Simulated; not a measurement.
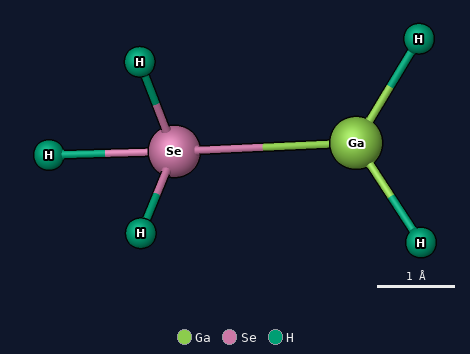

*The structure (ball-and-stick view, seen at a tilt). Sticks mark near contacts.*

## Single-point calculation, with input and output: GaH5Se

The run: single-point calculation of GaH5Se. Method and program: RKS PBE0-D4/def2-TZVPP.

The geometry comes from this level: PBE0-D4/def2-TZVP.

## Input
```yaml
crystal:
  periodic: [false, false, false]
  atoms:
    - {symbol: Ga, position_ang: [0.992290, 0.800716, 0.956062]}
    - {symbol: Se, position_ang: [-0.495310, -0.361121, -1.092265]}
    - {symbol: H, position_ang: [-0.231405, -1.656573, -0.466760]}
    - {symbol: H, position_ang: [-1.697102, 0.028347, -0.355332]}
    - {symbol: H, position_ang: [-1.594333, -1.249947, -2.099126]}
    - {symbol: H, position_ang: [2.417711, 0.248061, 1.443410]}
    - {symbol: H, position_ang: [0.669177, 2.246611, 1.572852]}
basis:
  gaussian: {orbitals: def2-TZVPP}
hamiltonian: {xc: pbe0, dispersion: d4}
output: {orbitals: {seedname: orbitals}}
```

Launched with:
```bash
dft run in.yaml --threads 2 --pin off --events-out ev --progress --plain --max-ram 4352MiB
```

## What the program printed
```
Functional definition: PBE0
  name "PBE0"
  cite "Adamo & Barone, J. Chem. Phys. 110, 6158 (1999) doi:10.1063/1.478522"
  cite "Perdew, Burke & Ernzerhof, Phys. Rev. Lett. 77, 3865 (1996) doi:10.1103/PhysRevLett.77.3865"
  parent pbe
  parameter a = 0.25
  parameter kappa = 0.804
  parameter beta = 0.06672455060314922
  exchange = (1 - a)*pbe_x(kappa = kappa, mu = beta*pi^2/3) + a*exact_x
  correlation = pbe_c(beta = beta)
1120 factors; their error is unknown
mean field evaluation 1: about -117788.9682 eV, gradient 2.3e1 eV
mean field evaluation 2: about -117789.3152 eV, gradient 2.3e1 eV
mean field evaluation 4: about -117789.8811 eV, gradient 7.7e-1 eV
mean field evaluation 8: about -117790.4806 eV, gradient 6.2e-2 eV
mean field -117790.48062535 eV, -4328.7203217261 hartree, gradient 6.6e-5 eV, S^2 0.000000; 0 other end points of the search recorded, 0 dependent functions left out
reference -117790.48065799 eV, -4328.7203229258 hartree; 35, 35 occupied and 131, 131 virtual orbitals, 1120 factors
Total energy: -117790.57983695 eV, -4328.7239676854 hartree
```

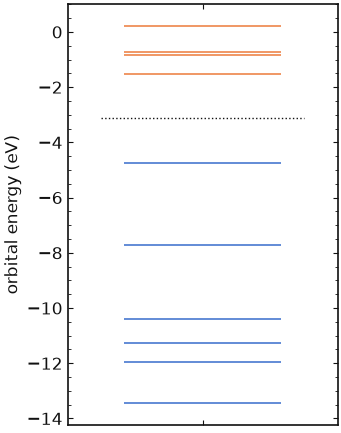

*Orbital energies near the frontier; the dotted line parts filled from empty levels, and levels within 0.02 eV of each other stand side by side.*

Highest filled −4.75 eV, lowest empty −1.51 eV, 3.24 eV apart.

## Key numbers

```tsv
quantity	value
outcome	converged
total energy	−117790.5798 eV
mean-field energy	−117790.4807 eV
dispersion energy	−0.0992 eV
SCF solution under orbital rotations	stable
HOMO	−4.75 eV
LUMO	−1.51 eV
hardware	2 threads of Arm Neoverse V1, 23 GiB of memory available, shared host
wall time	2.7 s (CPU time 5.1 s)
peak memory	0.39 GiB
```
